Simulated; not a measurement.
C2H8FNSi: molecular dynamics

- system: C2H8FNSi, SMILES CC(N)[SiH2]F
- method: RKS BLYP/6-31G*

The geometry comes from this level: PBE0-D4/def2-TZVP. Figures and captions count atoms from 1; the log counts them from 0 in places.

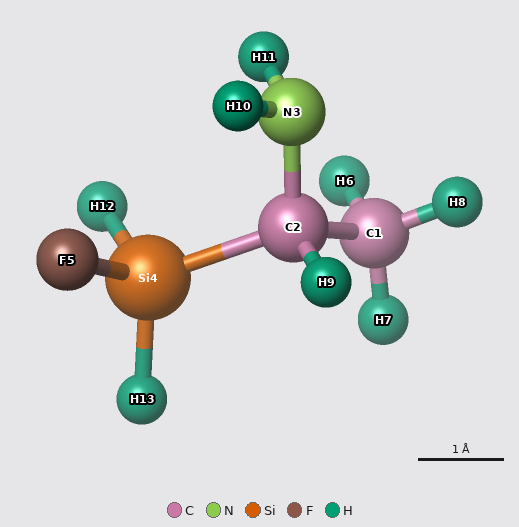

**Figure 1.** The input geometry (ball-and-stick view, seen at a tilt; atoms are numbered from 1 in the order of the input). Bond lengths as drawn: C–C 1.52 Å, C–H 1.09 to 1.10 Å, C–N 1.47 Å, C–Si 1.88 Å, F–Si 1.61 Å, H–N 1.01 Å and H–Si 1.49 Å.

### Input
```yaml
crystal:
  periodic: [false, false, false]
  atoms:
    - {symbol: C, position_ang: [-0.782046, -1.184642, 0.572327]}
    - {symbol: C, position_ang: [0.045650, 0.089270, 0.526821]}
    - {symbol: N, position_ang: [1.471839, -0.241025, 0.640598]}
    - {symbol: Si, position_ang: [-0.314154, 1.099663, -1.016730]}
    - {symbol: F, position_ang: [0.680908, 2.362556, -1.023258]}
    - {symbol: H, position_ang: [-0.577282, -1.822724, -0.293676]}
    - {symbol: H, position_ang: [-1.853311, -0.968127, 0.578803]}
    - {symbol: H, position_ang: [-0.538540, -1.757936, 1.470389]}
    - {symbol: H, position_ang: [-0.213506, 0.697399, 1.402392]}
    - {symbol: H, position_ang: [2.043089, 0.595434, 0.610285]}
    - {symbol: H, position_ang: [1.763389, -0.826366, -0.135009]}
    - {symbol: H, position_ang: [-0.004569, 0.289283, -2.226051]}
    - {symbol: H, position_ang: [-1.701066, 1.632314, -1.091994]}
basis:
  gaussian: {orbitals: "6-31G*"}
hamiltonian: {xc: {name: BLYP}}
md: {timestep: 0.5 fs, n_steps: 30, ensemble: nvt_nose_hoover, temperature: 300, initial_velocities: maxwell_boltzmann, seed: 846}
```

Machine: 4 threads of Intel Xeon, 15 GiB of memory available, shared host.

Run as:
```bash
dft run in.yaml --threads 4 --pin off --events-out ev --progress --plain --max-ram 10444MiB
```

### Log
```
Functional definition: BLYP
  name "BLYP"
  cite "Becke, Phys. Rev. A 38, 3098 (1988) doi:10.1103/PhysRevA.38.3098"
  cite "Lee, Yang & Parr, Phys. Rev. B 37, 785 (1988) doi:10.1103/PhysRevB.37.785"
  parameter beta = 0.0042
  parameter a = 0.04918
  parameter b = 0.132
  parameter c = 0.2533
  parameter d = 0.349
  exchange = b88_x(beta = beta)
  correlation = lyp_c(a = a, b = b, c = c, d = d)
1204 factors; their error is unknown
mean field evaluation 1: about -14275.0977 eV, gradient 7.5e1 eV
mean field evaluation 2: about -14225.9171 eV, gradient 1.5e2 eV
mean field evaluation 4: about -14286.9138 eV, gradient 1.1e1 eV
mean field evaluation 8: about -14287.1633 eV, gradient 9.4e-2 eV
mean field evaluation 16: about -14287.0696 eV, gradient 2.2e-4 eV
mean field -14287.06958408 eV, -525.0401230913 hartree, gradient 4.0e-5 eV, S^2 0.000000; 0 other end points of the search recorded, 0 dependent functions left out
the calculation of the forces begins
reference -14287.06989524 eV, -525.0401345262 hartree; 25, 25 occupied and 70, 70 virtual orbitals, 1204 factors
md step     0: t =     0.00 fs  T =   300.0 K  F+E_penalty+E_count = -14287.06958408 eV  E_kin = 0.426558 eV  conserved = -14286.64302608 eV  (28 SCF iters)
these checks for a lower state are left out or cut short: starts, cluster_reference, orbital_swaps, neighbouring_geometries, increment
1204 factors; their error is unknown
mean field -14287.06057576 eV, -525.0397920415 hartree, gradient 9.8e-6 eV, S^2 0.000000; 0 other end points of the search recorded, 0 dependent functions left out
the calculation of the forces begins
reference -14287.06088727 eV, -525.0398034894 hartree; 25, 25 occupied and 70, 70 virtual orbitals, 1204 factors
md step     1: t =     0.50 fs  T =   293.7 K  F+E_penalty+E_count = -14287.06057576 eV  E_kin = 0.417632 eV  conserved = -14286.64294402 eV  (30 SCF iters)
[... from here on the SCF iterations and repeated set-up lines of each step are left out, up to the last step ...]
md step     2: t =     1.00 fs  T =   280.9 K  F+E_penalty+E_count = -14287.04225150 eV  E_kin = 0.399458 eV  conserved = -14286.64279424 eV  (30 SCF iters)
md step     3: t =     1.50 fs  T =   263.2 K  F+E_penalty+E_count = -14287.01684960 eV  E_kin = 0.374225 eV  conserved = -14286.64262677 eV  (30 SCF iters)
md step     4: t =     2.00 fs  T =   242.3 K  F+E_penalty+E_count = -14286.98694936 eV  E_kin = 0.344480 eV  conserved = -14286.64247509 eV  (30 SCF iters)
md step     5: t =     2.50 fs  T =   219.9 K  F+E_penalty+E_count = -14286.95494818 eV  E_kin = 0.312612 eV  conserved = -14286.64234868 eV  (30 SCF iters)
md step     6: t =     3.00 fs  T =   197.4 K  F+E_penalty+E_count = -14286.92288634 eV  E_kin = 0.280668 eV  conserved = -14286.64224156 eV  (31 SCF iters)
md step     7: t =     3.50 fs  T =   176.1 K  F+E_penalty+E_count = -14286.89251500 eV  E_kin = 0.250407 eV  conserved = -14286.64214450 eV  (31 SCF iters)
md step     8: t =     4.00 fs  T =   157.1 K  F+E_penalty+E_count = -14286.86540825 eV  E_kin = 0.223404 eV  conserved = -14286.64205767 eV  (31 SCF iters)
md step     9: t =     4.50 fs  T =   141.4 K  F+E_penalty+E_count = -14286.84294442 eV  E_kin = 0.201024 eV  conserved = -14286.64199397 eV  (31 SCF iters)
md step    10: t =     5.00 fs  T =   129.6 K  F+E_penalty+E_count = -14286.82611314 eV  E_kin = 0.184238 eV  conserved = -14286.64197163 eV  (31 SCF iters)
md step    11: t =     5.50 fs  T =   121.9 K  F+E_penalty+E_count = -14286.81524689 eV  E_kin = 0.173367 eV  conserved = -14286.64200334 eV  (30 SCF iters)
md step    12: t =     6.00 fs  T =   118.1 K  F+E_penalty+E_count = -14286.80984860 eV  E_kin = 0.167917 eV  conserved = -14286.64208552 eV  (31 SCF iters)
md step    13: t =     6.50 fs  T =   117.2 K  F+E_penalty+E_count = -14286.80867114 eV  E_kin = 0.166667 eV  conserved = -14286.64219366 eV  (31 SCF iters)
md step    14: t =     7.00 fs  T =   118.2 K  F+E_penalty+E_count = -14286.81009711 eV  E_kin = 0.168035 eV  conserved = -14286.64229170 eV  (31 SCF iters)
md step    15: t =     7.50 fs  T =   120.0 K  F+E_penalty+E_count = -14286.81268987 eV  E_kin = 0.170616 eV  conserved = -14286.64234967 eV  (31 SCF iters)
md step    16: t =     8.00 fs  T =   122.1 K  F+E_penalty+E_count = -14286.81564576 eV  E_kin = 0.173612 eV  conserved = -14286.64236114 eV  (31 SCF iters)
md step    17: t =     8.50 fs  T =   124.4 K  F+E_penalty+E_count = -14286.81886983 eV  E_kin = 0.176903 eV  conserved = -14286.64235168 eV  (31 SCF iters)
md step    18: t =     9.00 fs  T =   127.1 K  F+E_penalty+E_count = -14286.82258334 eV  E_kin = 0.180670 eV  conserved = -14286.64236243 eV  (29 SCF iters)
md step    19: t =     9.50 fs  T =   130.0 K  F+E_penalty+E_count = -14286.82671107 eV  E_kin = 0.184814 eV  conserved = -14286.64241760 eV  (31 SCF iters)
md step    20: t =    10.00 fs  T =   132.7 K  F+E_penalty+E_count = -14286.83052105 eV  E_kin = 0.188619 eV  conserved = -14286.64250055 eV  (31 SCF iters)
md step    21: t =    10.50 fs  T =   134.3 K  F+E_penalty+E_count = -14286.83286647 eV  E_kin = 0.190990 eV  conserved = -14286.64255949 eV  (31 SCF iters)
md step    22: t =    11.00 fs  T =   134.5 K  F+E_penalty+E_count = -14286.83295039 eV  E_kin = 0.191184 eV  conserved = -14286.64254034 eV  (31 SCF iters)
md step    23: t =    11.50 fs  T =   133.3 K  F+E_penalty+E_count = -14286.83112508 eV  E_kin = 0.189570 eV  conserved = -14286.64242443 eV  (32 SCF iters)
md step    24: t =    12.00 fs  T =   132.1 K  F+E_penalty+E_count = -14286.82916840 eV  E_kin = 0.187892 eV  conserved = -14286.64224555 eV  (31 SCF iters)
md step    25: t =    12.50 fs  T =   132.8 K  F+E_penalty+E_count = -14286.82979001 eV  E_kin = 0.188790 eV  conserved = -14286.64207375 eV  (30 SCF iters)
md step    26: t =    13.00 fs  T =   137.0 K  F+E_penalty+E_count = -14286.83559013 eV  E_kin = 0.194798 eV  conserved = -14286.64197902 eV  (30 SCF iters)
md step    27: t =    13.50 fs  T =   145.8 K  F+E_penalty+E_count = -14286.84800017 eV  E_kin = 0.207312 eV  conserved = -14286.64199813 eV  (31 SCF iters)
md step    28: t =    14.00 fs  T =   159.0 K  F+E_penalty+E_count = -14286.86670684 eV  E_kin = 0.226033 eV  conserved = -14286.64212193 eV  (31 SCF iters)
md step    29: t =    14.50 fs  T =   175.2 K  F+E_penalty+E_count = -14286.88975771 eV  E_kin = 0.249056 eV  conserved = -14286.64230792 eV  (31 SCF iters)
these checks for a lower state are left out or cut short: starts, cluster_reference, orbital_swaps, neighbouring_geometries, increment
1204 factors; their error is unknown
mean field -14286.91418202 eV, -525.0344121710 hartree, gradient 1.1e-5 eV, S^2 0.000000; 0 other end points of the search recorded, 0 dependent functions left out
the calculation of the forces begins
reference -14286.91449559 eV, -525.0344236944 hartree; 25, 25 occupied and 70, 70 virtual orbitals, 1204 factors
1204 factors; their error is unknown
mean field evaluation 256: about -14275.5576 eV, gradient 7.3e1 eV
mean field -14286.91418202 eV, -525.0344121710 hartree, gradient 1.1e-5 eV, S^2 0.000000; 1 other end points of the search recorded, 0 dependent functions left out
the calculation of the forces begins
reference -14286.91449559 eV, -525.0344236944 hartree; 25, 25 occupied and 70, 70 virtual orbitals, 1204 factors
md step    30: t =    15.00 fs  T =   192.3 K  F+E_penalty+E_count = -14286.91418202 eV  E_kin = 0.273463 eV  conserved = -14286.64250442 eV  (48 SCF iters)
```

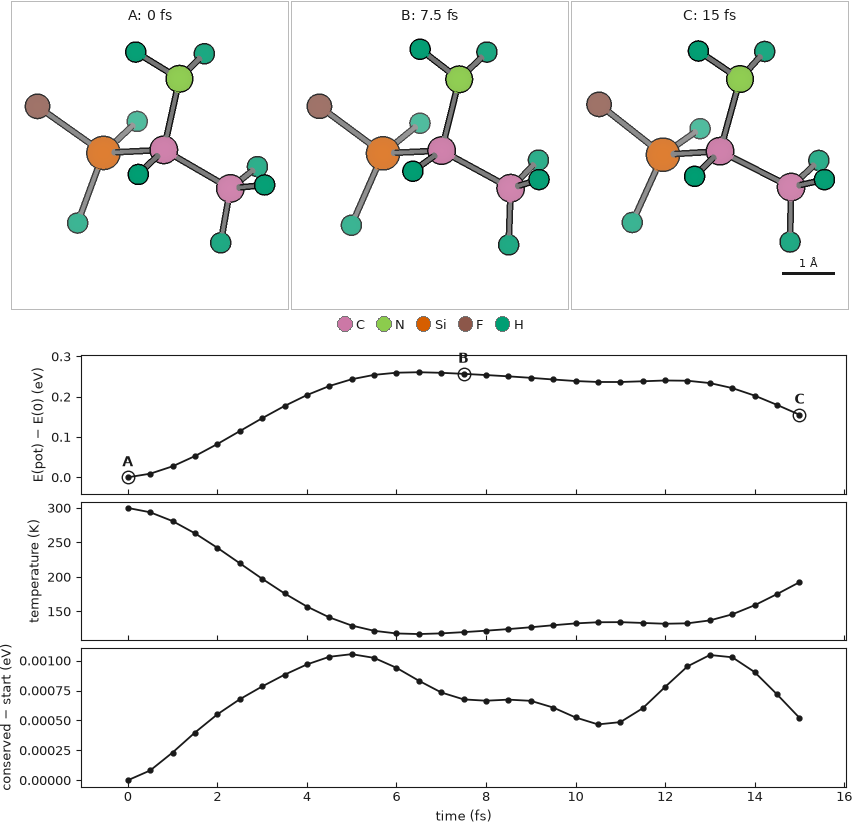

**Figure 2.** Frames of the molecular dynamics (ball-and-stick, seen at a tilt) above the curves, on which the letters mark them. The trajectory kept here has 31 frames over 15 fs. The temperature starts at 300 K, ranges from 117 to 300 K and averages 140 K over the second half. The potential energy ends 0.155 eV above its first value. The conserved quantity stays within 0.0011 eV. After an unweighted best fit of the last frame on the first, the root-mean-square displacement is 0.11 Å.

```
Total energy: -14286.91449559 eV, -525.0344236944 hartree
Atom 0 at    -0.750580    -1.203518     0.569038 Å, force     0.497804    -0.432717     1.062052 eV/Å
Atom 1 at     0.019348     0.159571     0.501003 Å, force     0.203039    -1.738683     0.795757 eV/Å
Atom 2 at     1.470345    -0.249781     0.644940 Å, force     0.271291     0.340660     0.213569 eV/Å
Atom 3 at    -0.351139     1.106303    -1.028082 Å, force     0.396138     0.572685    -0.261054 eV/Å
Atom 4 at     0.721716     2.333433    -1.004421 Å, force     0.250641     0.291878    -0.312317 eV/Å
Atom 5 at    -0.442154    -1.851070    -0.262353 Å, force     0.053634    -0.062613    -0.269099 eV/Å
Atom 6 at    -1.849842    -1.158894     0.542550 Å, force    -0.074809     0.278971     0.083640 eV/Å
Atom 7 at    -0.415244    -1.753810     1.510988 Å, force    -0.460114     0.563396    -0.802337 eV/Å
Atom 8 at    -0.248807     0.768106     1.386570 Å, force     0.144138    -0.086256     0.014430 eV/Å
Atom 9 at     2.103578     0.565199     0.782498 Å, force    -0.384266    -0.415343    -0.435216 eV/Å
Atom 10 at     1.809253    -0.834025    -0.151791 Å, force    -0.292368     0.651219     0.355679 eV/Å
Atom 11 at    -0.145081     0.237523    -2.208780 Å, force     0.068068    -0.116422    -0.342155 eV/Å
Atom 12 at    -1.672917     1.739040    -1.036800 Å, force    -0.673196     0.153226    -0.102950 eV/Å
Dipole moment:    -0.088986    -0.170281    -0.043047 e Å
```

### Trajectory as extended XYZ (Å, eV, eV/Å), 8 of the 31 frames kept, from step=0 to step=30
```
13
Properties=species:S:1:pos:R:3:forces:R:3 step=0 time_fs=0.0 energy=-14287.06958 temperature=300.0
C    -0.7820   -1.1846    0.5723   -0.1470  -0.2216   0.0584
C     0.0457    0.0893    0.5268   -0.2676   0.2491  -0.0807
N     1.4718   -0.2410    0.6406    0.3048  -0.3678   0.6797
Si   -0.3142    1.0997   -1.0167   -0.4977  -0.3456  -0.2469
F     0.6809    2.3626   -1.0233    0.6673   0.8424   0.0150
H    -0.5773   -1.8227   -0.2937    0.0446  -0.2307  -0.2683
H    -1.8533   -0.9681    0.5788   -0.3547   0.0509   0.0085
H    -0.5385   -1.7579    1.4704    0.0669  -0.2228   0.2848
H    -0.2135    0.6974    1.4024   -0.0573   0.1807   0.2909
H     2.0431    0.5954    0.6103    0.3388   0.4937  -0.0469
H     1.7634   -0.8264   -0.1350    0.1795  -0.3058  -0.4842
H    -0.0046    0.2893   -2.2261    0.0048  -0.1882  -0.1754
H    -1.7011    1.6323   -1.0920   -0.2824   0.0657  -0.0350
13
Properties=species:S:1:pos:R:3:forces:R:3 step=4 time_fs=2.0 energy=-14286.98695 temperature=242.3
C    -0.7832   -1.1853    0.5630    0.7023  -0.3748   1.5802
C     0.0423    0.0987    0.5201   -0.1872   0.2798  -0.0593
N     1.4663   -0.2380    0.6376    0.6641  -0.2932   0.6118
Si   -0.3124    1.1028   -1.0148   -1.5816  -0.4773  -0.6645
F     0.6783    2.3492   -1.0199    1.0403   1.2791  -0.0409
H    -0.5394   -1.8141   -0.2843    0.0654  -0.5044  -0.5159
H    -1.8534   -1.0179    0.5853   -0.6057   0.1841  -0.0402
H    -0.4876   -1.7316    1.5097   -0.3141   0.1487  -0.7357
H    -0.1793    0.7294    1.3893   -0.2676   0.0838   0.3199
H     2.0841    0.5789    0.6583   -0.1077   0.1387  -0.1175
H     1.7758   -0.8436   -0.1181    0.1271  -0.1785  -0.4087
H    -0.0072    0.2672   -2.2369   -0.1092   0.0588   0.1103
H    -1.7449    1.6896   -1.0738    0.5740  -0.3447  -0.0395
13
Properties=species:S:1:pos:R:3:forces:R:3 step=9 time_fs=4.5 energy=-14286.84294 temperature=141.4
C    -0.7818   -1.1878    0.5581    0.6279  -0.5121   1.4596
C     0.0373    0.1119    0.5116   -0.1193   0.4096   0.3556
N     1.4622   -0.2354    0.6360    1.3052  -0.5072   0.0905
Si   -0.3132    1.1057   -1.0136   -2.2026  -0.6151  -0.9967
F     0.6781    2.3361   -1.0158    1.3594   1.6376  -0.1075
H    -0.4902   -1.8269   -0.2957   -0.1995  -0.0820   0.0807
H    -1.8804   -1.0709    0.5910    0.1636   0.1602  -0.1258
H    -0.4410   -1.6923    1.5206   -0.4980   0.0286  -0.9206
H    -0.1508    0.7718    1.3876   -0.3593  -0.2868  -0.0353
H     2.1269    0.5633    0.7111   -0.6794  -0.3315  -0.2582
H     1.7960   -0.8708   -0.1148   -0.1946   0.4354   0.2067
H    -0.0166    0.2434   -2.2439   -0.1890   0.2665   0.3231
H    -1.7688    1.7423   -1.0533    0.9855  -0.6033  -0.0721
13
Properties=species:S:1:pos:R:3:forces:R:3 step=13 time_fs=6.5 energy=-14286.80867 temperature=117.2
C    -0.7784   -1.1915    0.5593    0.2031  -0.2589   0.2956
C     0.0328    0.1238    0.5060    0.0037   0.2470   0.5933
N     1.4626   -0.2349    0.6352    0.9159  -0.8028   0.0555
Si   -0.3171    1.1071   -1.0142   -2.0696  -0.5982  -1.0105
F     0.6810    2.3293   -1.0128    1.4463   1.7068  -0.1552
H    -0.4584   -1.8423   -0.3038   -0.4164   0.3022   0.5182
H    -1.8980   -1.1061    0.5904    0.7043   0.1636  -0.1633
H    -0.4239   -1.6600    1.4923   -0.2738  -0.4717  -0.0604
H    -0.1432    0.7948    1.3864   -0.3722  -0.4597  -0.1962
H     2.1352    0.5396    0.7431   -0.4857  -0.0067  -0.2612
H     1.8054   -0.8770   -0.1066   -0.2525   0.4838   0.2148
H    -0.0319    0.2348   -2.2367   -0.1864   0.2713   0.2747
H    -1.7476    1.7597   -1.0400    0.7834  -0.5766  -0.1054
13
Properties=species:S:1:pos:R:3:forces:R:3 step=17 time_fs=8.5 energy=-14286.81887 temperature=124.4
C    -0.7743   -1.1960    0.5615    0.0437   0.3017  -0.6582
C     0.0284    0.1364    0.5022    0.1725  -0.2914   0.5814
N     1.4655   -0.2365    0.6347   -0.1197  -0.8190   0.4582
Si   -0.3239    1.1077   -1.0161   -1.3437  -0.4930  -0.8101
F     0.6868    2.3260   -1.0101    1.3642   1.5696  -0.1981
H    -0.4419   -1.8473   -0.2938   -0.4030   0.3117   0.4126
H    -1.8908   -1.1349    0.5838    0.5586   0.2194  -0.1331
H    -0.4167   -1.6458    1.4625    0.0696  -0.9226   0.9668
H    -0.1497    0.8012    1.3786   -0.3593  -0.3679  -0.0543
H     2.1261    0.5167    0.7654    0.0874   0.6392  -0.1550
H     1.8060   -0.8663   -0.0918   -0.0429   0.0345  -0.3135
H    -0.0542    0.2362   -2.2195   -0.1314   0.1297   0.0377
H    -1.6978    1.7557   -1.0307    0.1040  -0.3119  -0.1343
13
Properties=species:S:1:pos:R:3:forces:R:3 step=21 time_fs=10.5 energy=-14286.83287 temperature=134.3
C    -0.7698   -1.1996    0.5620    0.6057   0.5091  -0.0005
C     0.0245    0.1480    0.5003    0.3117  -1.0382   0.4144
N     1.4681   -0.2402    0.6354   -0.6099  -0.2977   0.8964
Si   -0.3324    1.1076   -1.0192   -0.1765  -0.3681  -0.4948
F     0.6953    2.3258   -1.0078    1.1259   1.2633  -0.2376
H    -0.4400   -1.8415   -0.2694   -0.1427  -0.0514  -0.1786
H    -1.8641   -1.1553    0.5722   -0.1747   0.2926  -0.0569
H    -0.4084   -1.6645    1.4653   -0.0337  -0.6458   0.7197
H    -0.1699    0.7939    1.3692   -0.3063  -0.1106   0.2582
H     2.1189    0.5162    0.7814    0.2003   0.6605  -0.1675
H     1.8049   -0.8538   -0.0887    0.1399  -0.2710  -0.7193
H    -0.0814    0.2423   -2.2012   -0.0453  -0.0890  -0.2859
H    -1.6451    1.7404   -1.0264   -0.8944   0.1463  -0.1477
13
Properties=species:S:1:pos:R:3:forces:R:3 step=26 time_fs=13.0 energy=-14286.83559 temperature=137.0
C    -0.7612   -1.2021    0.5634    1.1370   0.1301   1.4426
C     0.0210    0.1577    0.4998    0.3263  -1.6788   0.4511
N     1.4694   -0.2459    0.6396    0.0176   0.2782   0.6382
Si   -0.3434    1.1069   -1.0239    0.7435   0.0122  -0.2259
F     0.7091    2.3291   -1.0056    0.6692   0.7397  -0.2825
H    -0.4440   -1.8387   -0.2508    0.1560  -0.3979  -0.6981
H    -1.8420   -1.1650    0.5550   -0.6819   0.3298   0.0377
H    -0.4025   -1.7176    1.4999   -0.4546   0.2340  -0.5166
H    -0.2108    0.7793    1.3713   -0.1143   0.0355   0.3390
H     2.1165    0.5454    0.7909   -0.3195  -0.1753  -0.3968
H     1.8090   -0.8482   -0.1188   -0.0928   0.2820  -0.1557
H    -0.1176    0.2448   -2.1942    0.0438  -0.2361  -0.4991
H    -1.6287    1.7302   -1.0290   -1.4302   0.4466  -0.1339
13
Properties=species:S:1:pos:R:3:forces:R:3 step=30 time_fs=15.0 energy=-14286.91418 temperature=192.3
C    -0.7506   -1.2035    0.5690    0.4978  -0.4327   1.0621
C     0.0193    0.1596    0.5010    0.2030  -1.7387   0.7958
N     1.4703   -0.2498    0.6449    0.2713   0.3407   0.2136
Si   -0.3511    1.1063   -1.0281    0.3961   0.5727  -0.2611
F     0.7217    2.3334   -1.0044    0.2506   0.2919  -0.3123
H    -0.4422   -1.8511   -0.2624    0.0536  -0.0626  -0.2691
H    -1.8498   -1.1589    0.5425   -0.0748   0.2790   0.0836
H    -0.4152   -1.7538    1.5110   -0.4601   0.5634  -0.8023
H    -0.2488    0.7681    1.3866    0.1441  -0.0863   0.0144
H     2.1036    0.5652    0.7825   -0.3843  -0.4153  -0.4352
H     1.8093   -0.8340   -0.1518   -0.2924   0.6512   0.3557
H    -0.1451    0.2375   -2.2088    0.0681  -0.1164  -0.3422
H    -1.6729    1.7390   -1.0368   -0.6732   0.1532  -0.1029
```

### Summary

```tsv
quantity	value
outcome	finished
mean temperature over the second half	140 K
trajectory	30 steps, 15 fs
ensemble	nvt_nose_hoover
temperature in the input	300 K
time step	0.5 fs
potential energy (last step)	−14286.9145 eV
SCF solution under orbital rotations (last step)	stable
largest force (length of the vector) (last step)	1.923 eV/Å
dipole moment (last step)	0.95 D
wall time	23 s (CPU time 83 s)
peak memory	0.18 GiB
```

So short a trajectory is not equilibrated. The temperature stays far from the 300 K of the thermostat over the second half: the run isn't equilibrated.
